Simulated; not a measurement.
## In₂₇As₂₇F (charge −1): single-point calculation (part 1 of 2)

In₂₇As₂₇F (defect cell, 55 atoms in the cell, total charge −1), computed with DFT PBE, scalar-relativistic, plane waves, PAW, spin-polarised.

The structure derives from an entry of the Crystallography Open Database.

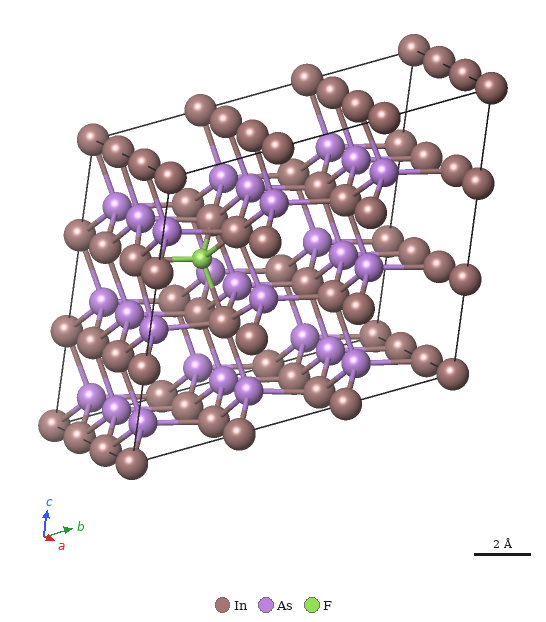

The structure as given in the input (ball-and-stick view of the cell of the calculation, seen slightly off an axis). Near neighbours in the crystal (not all of them lie inside the picture): In has 4 As at 2.59 to 2.62 Å; In has 4 As at 2.62 to 2.68 Å and 1 F at 2.46 to 2.49 Å; As has 4 In at 2.59 to 2.68 Å; F has 4 In at 2.46 to 2.49 Å.

## The input
```yaml
crystal:
  lattice:
    - [0.0, 9.054, 9.054]
    - [9.054, 0.0, 9.054]
    - [9.054, 9.054, 0.0]
  atoms:
    - { symbol: In, position: [-7.43299e-05, -0.0009154332, -0.0002928193] }
    - { symbol: In, position: [0.0028206887, -0.0028401125, 0.3314798143] }
    - { symbol: In, position: [0.0025416272, -0.0027070726, 0.6669086203] }
    - { symbol: In, position: [-0.002583721, 0.3349575805, -0.0027819631] }
    - { symbol: In, position: [0.0023236017, 0.3322555071, 0.3318175268] }
    - { symbol: In, position: [-0.0023483942, 0.3347793787, 0.6688522934] }
    - { symbol: In, position: [0.0001117376, 0.6655221599, -0.0001625806] }
    - { symbol: In, position: [0.000122576, 0.665285501, 0.3332314724] }
    - { symbol: In, position: [-0.0022398473, 0.6632987367, 0.6686329638] }
    - { symbol: In, position: [0.3317506423, -0.0027912151, 0.0024499941] }
    - { symbol: In, position: [0.3337712172, -0.0012231005, 0.3334669291] }
    - { symbol: In, position: [0.3319068154, -0.0031028248, 0.6673990457] }
    - { symbol: In, position: [0.3320961949, 0.3322498785, 0.0020118474] }
    - { symbol: In, position: [0.3320549904, 0.332493074, 0.3317569573] }
    - { symbol: In, position: [0.3471177753, 0.3265215029, 0.6622099893] }
    - { symbol: In, position: [0.3334989151, 0.6652834236, -0.0001600234] }
    - { symbol: In, position: [0.3323389055, 0.6671140677, 0.3320806565] }
    - { symbol: In, position: [0.3322863056, 0.6669113701, 0.6669200316] }
    - { symbol: In, position: [0.6671877679, -0.0026775824, 0.0021466095] }
    - { symbol: In, position: [0.6677029052, -0.0030915909, 0.3316080954] }
    - { symbol: In, position: [0.6623596089, 0.0123225045, 0.6618420793], spin: 0.2 }
    - { symbol: In, position: [0.6690916284, 0.3347652931, -0.0025733162] }
    - { symbol: In, position: [0.662480722, 0.3266127335, 0.3468997628] }
    - { symbol: In, position: [0.6626126297, 0.3271580031, 0.662335343] }
    - { symbol: In, position: [0.6688785537, 0.66335679, -0.0025457678] }
    - { symbol: In, position: [0.6671952944, 0.6669941939, 0.331968689] }
    - { symbol: In, position: [0.669062814, 0.663161316, 0.6687808787] }
    - { symbol: As, position: [0.0825221302, 0.0841056209, 0.0822357289] }
    - { symbol: As, position: [0.083345654, 0.0820257062, 0.4165568309] }
    - { symbol: As, position: [0.0825894906, 0.0839144781, 0.7496042111] }
    - { symbol: As, position: [0.0826365009, 0.4154166061, 0.0823871082] }
    - { symbol: As, position: [0.082637074, 0.4151662371, 0.4179815724] }
    - { symbol: As, position: [0.0906661236, 0.4133936192, 0.7472285162] }
    - { symbol: As, position: [0.0834012271, 0.7490086205, 0.0831465825] }
    - { symbol: As, position: [0.0830227993, 0.7478629107, 0.4179111515] }
    - { symbol: As, position: [0.082855297, 0.7479916619, 0.7496332238] }
    - { symbol: As, position: [0.4168236773, 0.0820184408, 0.0830307271] }
    - { symbol: As, position: [0.4172625423, 0.0821331336, 0.4169667873] }
    - { symbol: As, position: [0.4125265153, 0.0768381624, 0.7546269983], spin: 0.2 }
    - { symbol: As, position: [0.4182238932, 0.4151730885, 0.0823576427] }
    - { symbol: As, position: [0.4125677106, 0.4191730678, 0.4123362606] }
    - { symbol: As, position: [0.4126300304, 0.4189696554, 0.7540045828] }
    - { symbol: As, position: [0.4181508457, 0.747885229, 0.0827454417] }
    - { symbol: As, position: [0.4169667877, 0.7481617615, 0.4166858705] }
    - { symbol: As, position: [0.4182128423, 0.7476054828, 0.7496947017] }
    - { symbol: As, position: [0.749826428, 0.0839057732, 0.0822918894] }
    - { symbol: As, position: [0.7549937967, 0.0769800781, 0.4120148651], spin: 0.2 }
    - { symbol: As, position: [0.7546130349, 0.0774304045, 0.7542202861] }
    - { symbol: As, position: [0.74740186, 0.4134719136, 0.090437324] }
    - { symbol: As, position: [0.7543030873, 0.4190531912, 0.4123932743] }
    - { symbol: As, position: [0.7476116151, 0.4132111719, 0.7473987714] }
    - { symbol: As, position: [0.7498887708, 0.7480130704, 0.0825564147] }
    - { symbol: As, position: [0.749967874, 0.7476229266, 0.417945619] }
    - { symbol: As, position: [0.7476932059, 0.7559221179, 0.7473931781] }
    - { symbol: F, position: [0.5835849213, 0.2475772212, 0.583192317], spin: 0.2 }
magnetization:
  spin_polarized: true
total_charge: -1
basis:
  ecutwfc: 420
  fft_grid_basis: typed
kpoints:
  mp_grid: { grid: [1, 1, 1] }
hamiltonian:
  xc: pbe
  pseudopotentials: { kind: paw }
scf:
  occupations: { method: gaussian, width: 0.05 }
output:
  forces: true
  stress: false
  eigenvalues: true
  bader: true
  write_density: true
  volumetric_format: npy
  populations: true
```

Launched with:
```bash
dft run input.yaml --threads 8 --pin off --max-ram 16384MiB --backend cpu --events-out ev --progress --plain --runs-dir out
```

## Output
```
Engine: dft, aarch64-unknown-linux-gnu
Pseudopotentials: kind: paw
Pseudopotential: In, paw, valence charge 13, recommended cutoff 420 eV (normal), In.paw
Pseudopotential: As, paw, valence charge 15, recommended cutoff 420 eV (normal), As.paw
Pseudopotential: F, paw, valence charge 7, recommended cutoff 420 eV (normal), F.paw
Functional definition: PBE
  parameter kappa = 0.804
  parameter beta = 0.06672455060314922
  exchange = pbe_x(kappa = kappa, mu = beta*pi^2/3)
  correlation = pbe_c(beta = beta)
Crystal: 55 atoms, lattice volume = 1484.402 Å³
Basis set: ecut = 420 eV, 29003 PW (Γ), exchange–correlation on 180×180×180 points (8 copies of the dense FFT grid, shifted against one another)
Bands: 459, of which v1, the nominal top of the filled ones, is band 382 counted from 1 (381 counted from 0)
Symmetry: 1 space group operations
Space group: P1 (ITA 1), of the structure as read, at distance tolerance 1.1e-4 Å
Magnetic group: BNS 1.1 (UNI 1), of the structure as read, at distance tolerance 1.1e-4 Å
k-points: 1
Non-local potential: In, projectors of the file, l = 0: 2, l = 1: 2, l = 2: 2, l = 3: 2
Non-local potential: As, projectors of the file, l = 0: 2, l = 1: 2, l = 2: 3, l = 3: 1
Non-local potential: F, projectors of the file, l = 0: 2, l = 1: 2, l = 2: 1
PAW form: soft (Blöchl's): semilocal exchange-correlation on the pseudo side does not see the compensation charge
PAW one-centre angular grid: In, 590 points (default); XC on 64 Gauss nodes
PAW one-centre angular grid: As, 590 points (default); XC on 64 Gauss nodes
PAW one-centre angular grid: F, 110 points (default); XC on 64 Gauss nodes
Initial density: superposition of atomic densities (chi_scale 0.1, normalization cell, long waves kept (reshape's long-wave potential 0.86 eV rms))
Starting moments: Σ|m| = 0.8 μB on 4 of 55 sites
Initial wavefunctions: pseudopotential atomic-orbital guess
Functional: x = pbe(κ = 0.804, μ = 0.2195149727645171), c = pbe(β = 0.06672455060314922)
SCF iter   1: F=—  HF=-283121.903097 eV  |F-HF|=—  |Δ(HF+E_count)|=         —  Δρ=6.50e-2 (↑6.50e-2 ↓6.13e-2)  dr2=5.24e2  dr2_m=1.73e-1  M=0.032 μB ∫|m|=0.075 μB  β_m=0.30  ethr=3.10e-3  ⟨swp⟩=6.0  Hψ=3584  notcnv=0  defer=38
preconditioner: auto → Resta (q_TF=auto, 2.442 Å⁻¹)  ε∞=3.5  [insulator: Δε(μ)=0.164 eV  Ē_g=13.568 eV  σ=0.050 eV  W_gap=0.66  n_scr=338 (ndim 8)  ℏωp=21.4 eV  f_vac=0.008  D(μ)=61.70/eV (n_scr^D=530)  ε∞_Penn≈3.5]
spin=Collinear: Resta preconditioning applied to the charge; magnetization (m = ρ↑ − ρ↓) channel mixes plain (no charge-response kernel on spin).
SCF iter   2: F=—  HF=-283065.436165 eV  |F-HF|=—  |Δ(HF+E_count)|=    5.65e1  Δρ=2.73e-2 (↑2.53e-2 ↓2.73e-2)  dr2=3.29e1  dr2_m=8.20e-2  M=0.110 μB ∫|m|=0.136 μB  β_m=0.30  ethr=3.10e-3  ⟨swp⟩=4.5  Hψ=3226  notcnv=0  defer=136
SCF iter   3: F=—  HF=-283059.111003 eV  |F-HF|=—  |Δ(HF+E_count)|=    6.33e0  Δρ=1.49e-2 (↑1.37e-2 ↓1.49e-2)  dr2=1.17e1  dr2_m=4.00e-2  M=0.102 μB ∫|m|=0.122 μB  β_m=0.30  ethr=3.10e-3  ⟨swp⟩=3.0  Hψ=1754  notcnv=0  defer=136
SCF iter   4: F=—  HF=-283057.408293 eV  |F-HF|=—  |Δ(HF+E_count)|=    1.70e0  Δρ=1.09e-2 (↑1.09e-2 ↓9.99e-3)  dr2=4.80e0  dr2_m=1.88e-2  M=0.112 μB ∫|m|=0.135 μB  β_m=0.30  ethr=1.53e-3  ⟨swp⟩=4.0  Hψ=1812  notcnv=0  defer=136
SCF iter   5: F=—  HF=-283057.454181 eV  |F-HF|=—  |Δ(HF+E_count)|=   4.59e-2  Δρ=8.49e-3 (↑7.60e-3 ↓8.49e-3)  dr2=2.98e0  dr2_m=1.04e-2  M=0.090 μB ∫|m|=0.106 μB  β_m=0.30  ethr=6.29e-4  ⟨swp⟩=4.0  Hψ=1760  notcnv=0  defer=136
SCF iter   6: F=—  HF=-283056.797414 eV  |F-HF|=—  |Δ(HF+E_count)|=   6.57e-1  Δρ=2.36e-3 (↑1.79e-3 ↓2.36e-3)  dr2=2.84e-1  dr2_m=5.19e-3  M=0.088 μB ∫|m|=0.102 μB  β_m=0.30  ethr=3.91e-4  ⟨swp⟩=3.0  Hψ=1702  notcnv=0  defer=136
Mixer restart at iter 6: flushing history
spin-set hold released at iteration 6 (site moments contracting): the magnetisation degrees of freedom join the quasi-Newton model from the next iteration; the mixer history was flushed
SCF iter   7: F=—  HF=-283056.769380 eV  |F-HF|=—  |Δ(HF+E_count)|=   2.80e-2  Δρ=1.02e-3 (↑8.81e-4 ↓1.02e-3)  dr2=6.26e-2  dr2_m=2.67e-3  M=0.084 μB ∫|m|=0.096 μB  β_m=0.40  ethr=3.72e-5  ⟨swp⟩=2.0  Hψ=1568  notcnv=0  defer=136
SCF iter   8: F=—  HF=-283056.787916 eV  |F-HF|=—  |Δ(HF+E_count)|=   1.85e-2  Δρ=5.39e-4 (↑5.39e-4 ↓5.29e-4)  dr2=1.99e-2  dr2_m=6.81e-4  M=0.077 μB ∫|m|=0.087 μB  β_m=0.62  ethr=8.20e-6  ⟨swp⟩=2.0  Hψ=1272  notcnv=0  defer=136
SCF iter   9: F=—  HF=-283056.810478 eV  |F-HF|=—  |Δ(HF+E_count)|=   2.26e-2  Δρ=1.21e-4 (↑1.19e-4 ↓1.21e-4)  dr2=1.59e-3  dr2_m=8.84e-6  M=0.063 μB ∫|m|=0.069 μB  β_m=0.79  ethr=2.61e-6  ⟨swp⟩=2.0  Hψ=1278  notcnv=0  defer=136
SCF iter  10: F=—  HF=-283056.813391 eV  |F-HF|=—  |Δ(HF+E_count)|=   2.91e-3  Δρ=3.48e-5 (↑3.39e-5 ↓3.48e-5)  dr2=8.63e-5  dr2_m=2.29e-6  M=0.053 μB ∫|m|=0.057 μB  β_m=0.80  ethr=2.08e-7  ⟨swp⟩=2.0  Hψ=1142  notcnv=0  defer=136
SCF iter  11: F=—  HF=-283056.814298 eV  |F-HF|=—  |Δ(HF+E_count)|=   9.07e-4  Δρ=1.24e-5 (↑1.24e-5 ↓9.55e-6)  dr2=9.47e-6  dr2_m=4.35e-7  M=0.046 μB ∫|m|=0.050 μB  β_m=0.75  ethr=1.13e-8  ⟨swp⟩=2.0  Hψ=1548  notcnv=0  defer=136
SCF iter  12: F=—  HF=-283056.814303 eV  |F-HF|=—  |Δ(HF+E_count)|=   4.76e-6  Δρ=6.47e-6 (↑6.47e-6 ↓5.67e-6)  dr2=1.77e-6  dr2_m=2.66e-7  M=0.042 μB ∫|m|=0.046 μB  β_m=0.79  ethr=1.24e-9  ⟨swp⟩=2.0  Hψ=1548  notcnv=0  defer=136
SCF iter  13: F=—  HF=-283056.814305 eV  |F-HF|=—  |Δ(HF+E_count)|=   2.79e-6  Δρ=4.15e-6 (↑4.15e-6 ↓3.59e-6)  dr2=1.37e-7  dr2_m=1.73e-7  M=0.037 μB ∫|m|=0.040 μB  β_m=0.90  ethr=2.32e-10  ⟨swp⟩=2.0  Hψ=1548  notcnv=0  defer=136
SCF iter  14: F=—  HF=-283056.814306 eV  |F-HF|=—  |Δ(HF+E_count)|=   7.60e-7  Δρ=3.16e-6 (↑3.16e-6 ↓2.99e-6)  dr2=4.56e-8  dr2_m=1.26e-7  M=0.032 μB ∫|m|=0.035 μB  β_m=0.95  ethr=1.31e-11  ⟨swp⟩=14.0  Hψ=4753  notcnv=0
SCF iter  15: F=-283056.814307 eV  HF=-283056.814307 eV  |F-HF|=9.87e-8  |Δ(HF+E_count)|=   4.43e-7  Δρ=2.61e-6 (↑2.61e-6 ↓2.60e-6)  dr2=2.48e-8  dr2_m=8.68e-8  M=0.027 μB ∫|m|=0.029 μB  ethr=5.97e-12  ⟨swp⟩=3.0  Hψ=2458  notcnv=0
SCF 1 converged in 15 iterations: F = -283056.814307 eV  dr2 = 2.48e-8
  greatest PAW one-centre occupation: 0.999 electrons in one spin orbital (limit 2), on the As atom at site 40 (counted from 0), in its partial waves of l = 2
```

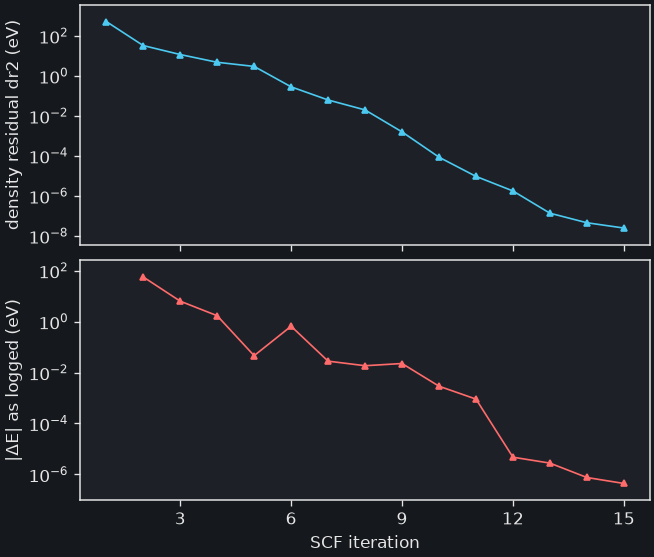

Convergence of the self-consistent field: density residual dr2 and size of the energy change against the SCF iteration. The residual falls at every step.

```
SCF converged after 15 iterations
Magnetization: 0.0268 μB (382.0134 up, 381.9866 down)
Absolute magnetization: 0.0287 μB (∫|ρ↑−ρ↓|, with the PAW one-centre terms)
Spin contamination: 0.0000 ħ² per cell (⟨S²⟩ above its minimum at these occupations)
Per-site moments (μB) at R_I (Å): [(3.375969764781597e-5, 1.0784645809885316), (4.439662309499647e-5, 1.068998139754504), (4.4506097629818025e-5, 1.0694172687333245), (4.0856797353536255e-5, 1.079046018276363), (4.492701853303156e-5, 1.0697664134066616), (4.067680278572069e-5, 1.0790670655875885), (3.367240788227677e-5, 1.0785038826785829), (3.368014005952931e-5, 1.078504158618139), (4.056601913410018e-5, 1.0786226223607047), (4.442979170799015e-5, 1.0689789819528097), (3.7152768565933815e-5, 1.0796350134402373), (4.439103628821441e-5, 1.0688115847527166), (4.492842437785305e-5, 1.0697035474306489), (4.4726017623222195e-5, 1.0686921201038933), (4.7548529890410934e-5, 1.019776661427459), (3.370535882496611e-5, 1.078559399387049), (4.449376755841023e-5, 1.0694834407855138), (4.4508030707568366e-5, 1.0694529410609395), (4.446744284828893e-5, 1.0694179434354676), (4.433948189430582e-5, 1.0687335293087685), (4.705419910837308e-5, 1.014550571326793), (4.065607406364849e-5, 1.0791622544413608), (4.747628958907576e-5, 1.0190244092493115), (4.833633515023138e-5, 1.0253156760156998), (4.052419045090559e-5, 1.0785510468386565), (4.443853958307667e-5, 1.0694518216474693), (4.0370495138904895e-5, 1.078791102751096), (0.0005470616709749179, 1.0749763848695435), (0.0005279697857458019, 1.0791832153532008), (0.0005481649310657451, 1.0753559047222236), (0.000549976504880747, 1.0757835765162524), (0.0005501124683559772, 1.0756099085811492), (0.0006393423869638302, 1.0786226223607047), (0.0005066886469311401, 1.0784645809885316), (0.0005462931706949768, 1.0752325526297914), (0.0005467428088963074, 1.0752395196691664), (0.0005282169734101889, 1.079190398846157), (0.0005298534908069948, 1.0796350134402373), (0.0006072791913079636, 1.0688115847527166), (0.0005499764610999045, 1.075643740565033), (0.0006093323832423972, 1.0686921201038933), (0.0006089910504273656, 1.0694529410609395), (0.0005467262406267772, 1.075342580354146), (0.0005278660059029181, 1.0791712976390144), (0.0005468011931721967, 1.0751906149855837), (0.0005477871732697981, 1.0753472103665993), (0.0006066295793910055, 1.0687335293087685), (0.0006065270991354273, 1.0694172687333245), (0.0006394210461379284, 1.0785510468386565), (0.0006088742631889588, 1.0694518216474693), (0.0006368760691509893, 1.078791102751096), (0.0005466137192047256, 1.0752684545250275), (0.0005464351495080973, 1.0751656994972263), (0.0006393280199499862, 1.0790135675019208), (1.129554390968198e-5, 1.014550571326793)]
Free energy (F): -283056.814307 eV
Harris-Foulkes:  -283056.814307 eV  (|F-HF|=9.87e-8)
Internal energy: -283056.737191 eV  (E = F + TS)
E sigma→0 (E₀):  -283056.775749 eV
Entropy (-TS):   -0.077116 eV (-1.402 meV/atom)
Fermi energy:    8.089473 eV
--- Per-component energies (eV) ---
  E_band       = -8239.220066
  E_kinetic    = 9632.539025
  E_local      = -88838.935146  (includes V_loc(G=0)·N_el)
  E_nonlocal   = -8109.750438
  E_hartree    = 43031.350081
  E_xc         = -8053.518769
  E_vxc        = -4953.809742  (∫ρ·V_xc dr)
  E_paw        = -161959.768667  (= ΣΔE_a)
  E_vpaw       = -2031.961117  (= ΣTr[D̂ρ^β])
  E_aug_tail   = 0.002993  (compensation charges beyond the density's cutoff)
  E_ewald      = -68758.656270
  E_smearing   = -0.077116  (= −TS)
  E_closure    = 0.000000  (closes the sum)
  E_deformation_potential = -13.730869  (in the stress; not in F)
  Σ components = -283056.814307   (vs F -283056.814307, Δ=0.00e0)
```

Time and hardware: the run behind this (55 atoms in its input) took 2.3 min (wall time) on 8 threads of Arm Neoverse V1, with a peak memory of 3.9 GiB. The host was shared, so the time is rough. The program was a development build.
